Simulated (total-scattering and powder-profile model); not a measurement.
# Small-angle scattering by a nanoparticle of SrCd₁₁

A sphere 2 nm across, with 187 atoms, was cut from crystalline SrCd₁₁, and its scattering of X-rays was summed over all pairs of atoms. It lies in vacuum.

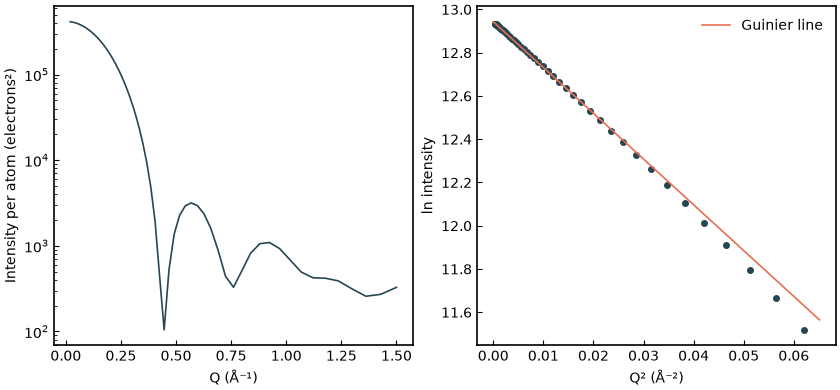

At small Q the intensity follows exp(−Q²R_g²/3). The slope of ln I against Q² is −21.2 Å², so R_g = √(3 × 21.2) = 8.0 Å; the atoms' positions give 7.8 Å. For a smooth sphere R_g = √(3/5) R, 7.7 Å for the radius of 10 Å. The first minimum, at 0.45 Å⁻¹, tells the size too: a sphere has it where QR = 4.49, so R = 10.1 Å. The structure is taken as given: this run doesn't tell whether it is the form that the compound takes at room conditions.

Unless a measurement is named, the values are calculated.
